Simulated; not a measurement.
**Single-point calculation, with input and output: GeSb4Te7**

- system: GeSb4Te7 (12 atoms in the cell)
- method: DFT r2SCAN, scalar-relativistic, plane waves, PAW, no spin polarisation

The structure derives from a Materials Project entry. Figures and captions count atoms from 1; the log counts them from 0 in places.

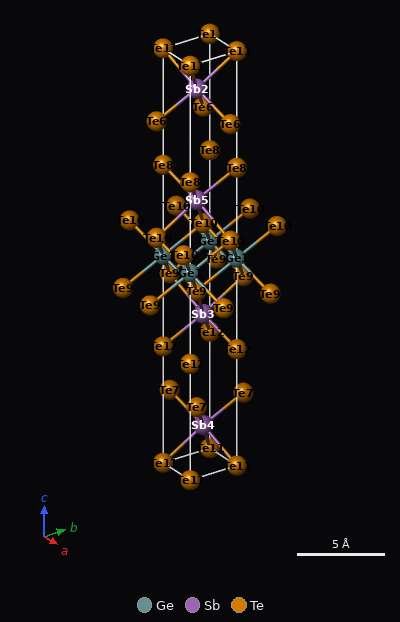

The structure as given in the input (ball-and-stick view of the cell of the calculation, seen slightly off an axis; bonded neighbours outside the cell are drawn too; atoms are numbered from 1 in the order of the input). Near neighbours in the crystal (not all of them lie inside the picture): Ge has 6 Te at 3.00 Å; Sb has 6 Te at 3.00 to 3.19 Å; Te has 3 Sb at 3.00 to 3.01 Å; Te has 3 Ge at 3.00 Å and 3 Sb at 3.19 Å; Te has 6 Sb at 3.18 Å.

Key numbers

| quantity | value |
| --- | --- |
| outcome | converged |
| space group (tolerance 0.01 Å) | P-3m1 (164) |
| electrons treated | 186 |
| free energy | −79264.5467 eV |
| Fermi energy | 8.813 eV |
| gap on the k-point mesh | 0.70 eV |
| pressure | −0.04 GPa |
| largest force (length of the vector) | 0.039 eV/Å |
| hardware | 2 threads of AMD EPYC (Zen 3), 32 GiB of memory available, shared host |
| wall time | 15 s (CPU time 30 s) |
| peak memory | 1.7 GiB |

Input file
```yaml
crystal:
  lattice:
    - [4.2893002584, 0.0, 0.0]
    - [-2.1446501292, 3.7146429882, 0.0]
    - [0.0, 0.0, 24.63777845]
  atoms:
    - { symbol: Ge, position: [0.0, 0.0, 0.5] }
    - { symbol: Sb, position: [0.66666667, 0.33333333, 0.91889862] }
    - { symbol: Sb, position: [0.33333333, 0.66666667, 0.3497515] }
    - { symbol: Sb, position: [0.33333333, 0.66666667, 0.08110138] }
    - { symbol: Sb, position: [0.66666667, 0.33333333, 0.6502485] }
    - { symbol: Te, position: [0.33333333, 0.66666667, 0.84973187] }
    - { symbol: Te, position: [0.66666667, 0.33333333, 0.15026813] }
    - { symbol: Te, position: [0.0, 0.0, 0.71897829] }
    - { symbol: Te, position: [0.66666667, 0.33333333, 0.4313943] }
    - { symbol: Te, position: [0.33333333, 0.66666667, 0.5686057] }
    - { symbol: Te, position: [0.0, 0.0, 0.0] }
    - { symbol: Te, position: [0.0, 0.0, 0.28102171] }
basis:
  ecutwfc: 500
kpoints:
  mp_grid: { grid: [6, 6, 1] }
hamiltonian:
  xc: r2scan
scf:
  occupations: { method: gaussian, width: 0.1 }
output:
  forces: true
  stress: true
  eigenvalues: true
```

Launch command:
```bash
dft run input.yaml --threads 2 --pin off --max-ram 5120MiB --backend cpu --events-out ev --progress --plain --runs-dir out
```

Log
```
Engine: dft, x86_64-unknown-linux-gnu
Pseudopotentials: kind: paw
Pseudopotential: Ge, paw, valence charge 14, recommended cutoff 500 eV (meta_gga), Ge.paw
Pseudopotential: Sb, paw, valence charge 15, recommended cutoff 500 eV (meta_gga), Sb.paw
Pseudopotential: Te, paw, valence charge 16, recommended cutoff 500 eV (meta_gga), Te.paw
Functional definition: r2SCAN
  parameter k0 = 0.174
  parameter k1 = 0.065
  parameter a1 = 4.9479
  exchange = r2scan_x(k0 = k0, k1 = k1, a1 = a1)
  correlation = r2scan_c
Crystal: 12 atoms, lattice volume = 392.559 Å³
Basis set: ecut = 500 eV, 10007 PW (Γ), exchange–correlation on 128×128×720 points (64 copies of the dense FFT grid, shifted against one another)
Bands: 112, of which v1, the nominal top of the filled ones, is band 93 counted from 1 (92 counted from 0)
Symmetry: 12 space group operations
Space group: P-3m1 (ITA 164), of the structure as read, at distance tolerance 7.3e-5 Å
k-points: 7 of 36
Non-local potential: Ge, projectors of the file, l = 0: 2, l = 1: 2, l = 2: 3, l = 3: 1
Non-local potential: Sb, projectors of the file, l = 0: 2, l = 1: 2, l = 2: 2, l = 3: 2
Non-local potential: Te, projectors of the file, l = 0: 2, l = 1: 2, l = 2: 2, l = 3: 2
PAW form: soft (Blöchl's): semilocal exchange-correlation on the pseudo side does not see the compensation charge
PAW frozen core: Ge, regenerated for the run's functional (the file was generated under x = pbe(κ = 0.804, μ = 0.2195149727645171), c = pbe(β = 0.06672455060314922))
PAW frozen core: Sb, regenerated for the run's functional (the file was generated under x = pbe(κ = 0.804, μ = 0.2195149727645171), c = pbe(β = 0.06672455060314922))
PAW frozen core: Te, regenerated for the run's functional (the file was generated under x = pbe(κ = 0.804, μ = 0.2195149727645171), c = pbe(β = 0.06672455060314922))
PAW one-centre angular grid: Ge, 590 points (default); XC on 160 Gauss nodes
PAW one-centre angular grid: Sb, 590 points (default); XC on 160 Gauss nodes
PAW one-centre angular grid: Te, 590 points (default); XC on 160 Gauss nodes
Initial density: superposition of atomic densities (neutral atoms: chi_scale 0, normalization atom), corrected by the library's trained network
Initial wavefunctions: pseudopotential atomic-orbital guess
Functional: x = r2scan, c = r2scan; τ floored in thin density (d = 2e-4 eV/Å³)
SCF iter   1: F=—  HF=-79264.499157 eV  |F-HF|=—  |Δ(HF+E_count)|=         —  Δρ=3.78e-3  dr2=8.53e-2  dr2_τ=7.84e-3  ethr=1.77e-3  ⟨swp⟩=8.7  Hψ=3255  notcnv=0  defer=5
preconditioner: auto → Resta (q_TF=auto, 2.409 Å⁻¹)  ε∞=4.1  [insulator: Δε(μ)=0.662 eV  Ē_g=8.664 eV  σ=0.100 eV  W_gap=1.00  n_scr=96 (ndim 8)  ℏωp=15.2 eV  f_vac=0.029  D(μ)=0.00/eV (n_scr^D=0)  ε∞_Penn≈4.1]
SCF iter   2: F=—  HF=-79264.545093 eV  |F-HF|=—  |Δ(HF+E_count)|=   4.59e-2  Δρ=1.96e-3  dr2=3.54e-2  dr2_τ=2.20e-4  ethr=4.59e-5  ⟨swp⟩=2.0  Hψ=1169  notcnv=0  defer=31
SCF iter   3: F=—  HF=-79264.546980 eV  |F-HF|=—  |Δ(HF+E_count)|=   1.89e-3  Δρ=1.20e-3  dr2=3.25e-2  dr2_τ=1.21e-4  ethr=1.90e-5  ⟨swp⟩=2.0  Hψ=820  notcnv=0  defer=16
automatic band count: iteration 3 solves 109 bands in place of 112: the levels show a gap, and the empty bands left out lie too high to hold charge; the band table lists the bands solved (type scf.n_extra_bands for more)
SCF iter   4: F=—  HF=-79264.546366 eV  |F-HF|=—  |Δ(HF+E_count)|=   6.14e-4  Δρ=5.71e-4  dr2=3.67e-3  dr2_τ=3.45e-5  ethr=1.75e-5  ⟨swp⟩=2.0  Hψ=787  notcnv=0  defer=16
SCF iter   5: F=—  HF=-79264.546559 eV  |F-HF|=—  |Δ(HF+E_count)|=   1.94e-4  Δρ=2.14e-4  dr2=3.29e-4  dr2_τ=4.39e-6  ethr=1.97e-6  ⟨swp⟩=1.4  Hψ=875  notcnv=0  defer=25
SCF iter   6: F=—  HF=-79264.546612 eV  |F-HF|=—  |Δ(HF+E_count)|=   5.27e-5  Δρ=9.59e-5  dr2=5.02e-5  dr2_τ=5.51e-7  ethr=1.77e-7  ⟨swp⟩=2.0  Hψ=971  notcnv=0  defer=25
SCF iter   7: F=—  HF=-79264.546678 eV  |F-HF|=—  |Δ(HF+E_count)|=   6.63e-5  Δρ=3.14e-5  dr2=4.56e-6  dr2_τ=7.77e-8  ethr=2.70e-8  ⟨swp⟩=2.0  Hψ=983  notcnv=0  defer=28
SCF iter   8: F=—  HF=-79264.546680 eV  |F-HF|=—  |Δ(HF+E_count)|=   2.15e-6  Δρ=9.50e-6  dr2=4.65e-7  dr2_τ=4.51e-9  ethr=2.45e-9  ⟨swp⟩=2.0  Hψ=971  notcnv=0  defer=28
SCF iter   9: F=-79264.546681 eV  HF=-79264.546681 eV  |F-HF|=9.75e-10  |Δ(HF+E_count)|=   1.10e-7  Δρ=2.46e-6  dr2=2.63e-8  dr2_τ=5.01e-10  ethr=5.38e-11  ⟨swp⟩=11.6  Hψ=3499  notcnv=0
SCF 1 converged in 9 iterations: F = -79264.546681 eV  dr2 = 2.63e-8
  greatest PAW one-centre occupation: 0.998 electrons in one spin orbital (limit 2), on the Ge atom at site 0 (counted from 0), in its partial waves of l = 2
SCF converged after 9 iterations
Free energy (F): -79264.546681 eV
Harris-Foulkes:  -79264.546681 eV  (|F-HF|=9.75e-10)
Internal energy: -79264.546681 eV  (E = F + TS)
E sigma→0 (E₀):  -79264.546681 eV
Entropy (-TS):   -0.000000 eV (-0.000 meV/atom)
Fermi energy:    8.812971 eV
--- Per-component energies (eV) ---
  E_band       = -2893.721049
  E_kinetic    = 2187.989778
  E_local      = -19487.400874  (includes V_loc(G=0)·N_el)
  E_nonlocal   = -310.435197
  E_hartree    = 10481.615817
  E_xc         = -1381.026103
  E_vxc        = -1255.857087  (∫ρ·V_xc dr)
  E_paw        = -53235.030654  (= ΣΔE_a)
  E_vpaw       = -5070.638679  (= ΣTr[D̂ρ^β])
  E_aug_tail   = -0.000246  (compensation charges beyond the density's cutoff)
  E_vtau       = 79.405391  (kinetic-family band-sum trace: ∫τ·v_τ [+ j·A + Jᵃ·Aᵃ] dr)
  E_ewald      = -17523.191571
  E_core_change = 2.932370  (= ΣΔE_core)
  E_smearing   = -0.000000  (= −TS)
  E_closure    = 0.000000  (closes the sum)
  Σ components = -79264.546681   (vs F -79264.546681, Δ=0.00e0)
--- Forces (eV/Å), atoms counted from 1 ---
  atom   1  Ge     0.00000000     0.00000000     0.00000000
  atom   2  Sb     0.00000000     0.00000000     0.01212139
  atom   3  Sb     0.00000000     0.00000000    -0.03347230
  atom   4  Sb    -0.00000000    -0.00000000    -0.01212139
  atom   5  Sb     0.00000000    -0.00000000     0.03347230
  atom   6  Te    -0.00000000    -0.00000000     0.03925611
  atom   7  Te     0.00000000     0.00000000    -0.03925611
  atom   8  Te    -0.00000000     0.00000000    -0.03768140
  atom   9  Te     0.00000000    -0.00000000     0.03785662
  atom  10  Te    -0.00000000     0.00000000    -0.03785662
  atom  11  Te     0.00000000     0.00000000     0.00000000
  atom  12  Te    -0.00000000    -0.00000000     0.03768140
  max |Σ_I F_I| component: 2.08e-17 eV/Å
--- Stress (GPa, compression-positive) ---
       -0.021207       0.000000       0.000000
        0.000000      -0.021207      -0.000000
        0.000000      -0.000000      -0.065300
  P = ⅓ Tr σ = -0.0359 GPa (-0.359 kbar)
--- Band table (eV; the first three rows and the last of 7) ---
  k-point 0: bands = ["-29.2640", "-29.2640", "-29.2640", "-29.2640", "-29.2453", "-29.2453", "-29.2453", "-29.2453", "-29.2367", "-29.2367", "-29.2233", "-29.2233", "-29.2233", "-29.2233", "-29.2111", "-29.2111", "-29.2111", "-29.2111", "-29.2053", "-29.2053", "-29.0764", "-29.0760", "-29.0732", "-29.0732", "-29.0723", "-29.0723", "-29.0528", "-29.0528", "-29.0527", "-29.0527", "-29.0525", "-29.0432", "-29.0432", "-29.0063", "-29.0063", "-21.9028", "-21.9028", "-21.9028", "-21.9028", "-21.8984", "-21.8984", "-21.8972", "-21.8972", "-21.8972", "-21.8972", "-21.8911", "-21.8911", "-21.8904", "-21.8904", "-21.8895", "-21.8892", "-21.8869", "-21.8869", "-21.8867", "-21.8867", "-16.9526", "-16.9526", "-16.9471", "-16.9436", "-16.9436", "-5.0130", "-4.9414", "-4.7539", "-4.4015", "-3.9659", "-3.2252", "-3.1738", "-0.3915", "-0.3082", "0.6383", "1.3654", "2.4189", "5.5824", "6.3339", "6.4486", "6.4588", "6.4588", "6.5086", "6.5086", "6.5144", "6.5144", "6.7010", "6.7010", "6.9732", "6.9732", "7.2477", "7.2477", "7.3384", "7.3384", "7.4886", "7.5151", "8.3237", "8.4688", "9.1673", "9.1673", "9.1986", "9.2643", "9.2754", "9.2754", "9.8099", "9.8099", "9.9619", "10.4027", "10.4027", "10.5706", "11.1898", "11.1898", "11.2360", "13.5750"]
  k-point 1: bands = ["-29.2639", "-29.2639", "-29.2635", "-29.2635", "-29.2454", "-29.2454", "-29.2453", "-29.2453", "-29.2365", "-29.2365", "-29.2232", "-29.2232", "-29.2228", "-29.2228", "-29.2112", "-29.2112", "-29.2111", "-29.2111", "-29.2050", "-29.2050", "-29.0761", "-29.0759", "-29.0733", "-29.0733", "-29.0725", "-29.0723", "-29.0528", "-29.0527", "-29.0524", "-29.0523", "-29.0522", "-29.0433", "-29.0432", "-29.0063", "-29.0059", "-21.9033", "-21.9033", "-21.9016", "-21.9016", "-21.8980", "-21.8980", "-21.8976", "-21.8976", "-21.8973", "-21.8973", "-21.8917", "-21.8910", "-21.8900", "-21.8893", "-21.8889", "-21.8885", "-21.8876", "-21.8872", "-21.8871", "-21.8866", "-16.9534", "-16.9525", "-16.9467", "-16.9436", "-16.9432", "-4.7520", "-4.6811", "-4.5017", "-4.1613", "-3.7522", "-3.0740", "-3.0270", "-0.3527", "-0.3132", "0.4118", "0.9586", "1.8174", "4.8020", "4.8989", "5.1823", "5.2729", "5.6660", "5.7964", "5.8031", "5.8284", "5.9434", "6.0452", "6.3218", "6.3649", "6.7387", "6.8116", "7.2510", "7.3521", "7.4710", "7.5801", "7.9461", "8.0381", "8.3639", "9.3912", "9.5064", "9.6508", "9.7479", "9.8883", "10.1335", "10.2301", "10.3443", "10.8242", "10.8623", "10.8767", "11.4500", "11.5947", "11.6070", "12.2103", "13.0951"]
  k-point 2: bands = ["-29.2638", "-29.2638", "-29.2626", "-29.2626", "-29.2456", "-29.2456", "-29.2454", "-29.2454", "-29.2360", "-29.2360", "-29.2232", "-29.2232", "-29.2220", "-29.2220", "-29.2114", "-29.2114", "-29.2111", "-29.2111", "-29.2045", "-29.2045", "-29.0757", "-29.0755", "-29.0736", "-29.0735", "-29.0728", "-29.0723", "-29.0527", "-29.0526", "-29.0518", "-29.0515", "-29.0513", "-29.0436", "-29.0433", "-29.0062", "-29.0049", "-21.9047", "-21.9047", "-21.8996", "-21.8996", "-21.8992", "-21.8992", "-21.8973", "-21.8973", "-21.8962", "-21.8962", "-21.8934", "-21.8928", "-21.8891", "-21.8889", "-21.8883", "-21.8878", "-21.8870", "-21.8864", "-21.8861", "-21.8858", "-16.9550", "-16.9523", "-16.9462", "-16.9436", "-16.9422", "-4.0151", "-3.9503", "-3.8056", "-3.5260", "-3.2274", "-2.7990", "-2.7480", "-0.7176", "-0.5858", "-0.3993", "-0.0632", "0.7511", "3.3341", "3.4969", "3.9502", "4.4243", "4.8714", "5.0699", "5.0933", "5.1415", "5.3798", "5.4980", "5.6161", "5.7561", "6.0226", "6.2384", "6.5771", "6.8908", "7.1560", "7.1767", "7.2823", "7.6805", "8.1694", "9.4724", "9.7032", "9.7493", "9.8684", "10.0214", "10.5905", "10.6881", "10.7706", "11.3757", "11.5627", "11.6939", "12.1448", "12.2677", "12.3489", "12.4446", "12.6961"]
  k-point 6: bands = ["-29.2629", "-29.2629", "-29.2628", "-29.2628", "-29.2456", "-29.2456", "-29.2456", "-29.2456", "-29.2357", "-29.2357", "-29.2223", "-29.2223", "-29.2221", "-29.2221", "-29.2114", "-29.2114", "-29.2113", "-29.2113", "-29.2042", "-29.2042", "-29.0753", "-29.0753", "-29.0741", "-29.0731", "-29.0731", "-29.0724", "-29.0519", "-29.0516", "-29.0516", "-29.0515", "-29.0515", "-29.0436", "-29.0436", "-29.0052", "-29.0052", "-21.9030", "-21.9030", "-21.9011", "-21.9011", "-21.8982", "-21.8982", "-21.8981", "-21.8981", "-21.8956", "-21.8956", "-21.8918", "-21.8918", "-21.8908", "-21.8896", "-21.8871", "-21.8871", "-21.8869", "-21.8867", "-21.8863", "-21.8863", "-16.9541", "-16.9541", "-16.9455", "-16.9427", "-16.9427", "-2.7819", "-2.7810", "-2.7445", "-2.7445", "-2.7336", "-2.7336", "-2.7159", "-1.3794", "-1.3794", "-1.3543", "-1.3543", "-0.1618", "3.3183", "3.4350", "3.4350", "3.8430", "3.8430", "3.9085", "4.0872", "4.0872", "4.2807", "4.9129", "5.2045", "5.2045", "5.6860", "5.6992", "5.6992", "6.5835", "7.3876", "7.3876", "7.5060", "7.5060", "7.6748", "9.9321", "10.1384", "10.1741", "10.1741", "10.3744", "10.3744", "11.5651", "11.5651", "11.9196", "12.0459", "12.5864", "12.5864", "13.5477", "13.6679", "13.6679", "14.4315"]
```

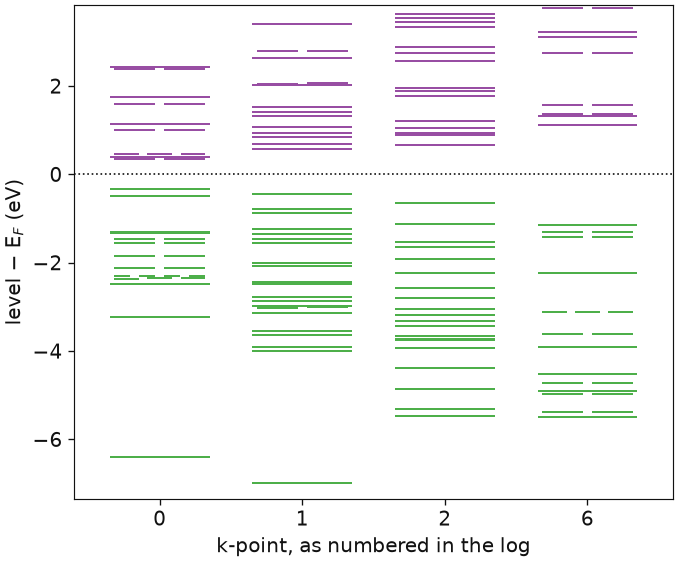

Kohn–Sham levels near the Fermi level (dotted) at the few k-points that the log prints; levels within 0.02 eV of each other stand side by side. Among these points the highest filled and lowest empty levels are 0.70 eV apart, which is the gap on the mesh.
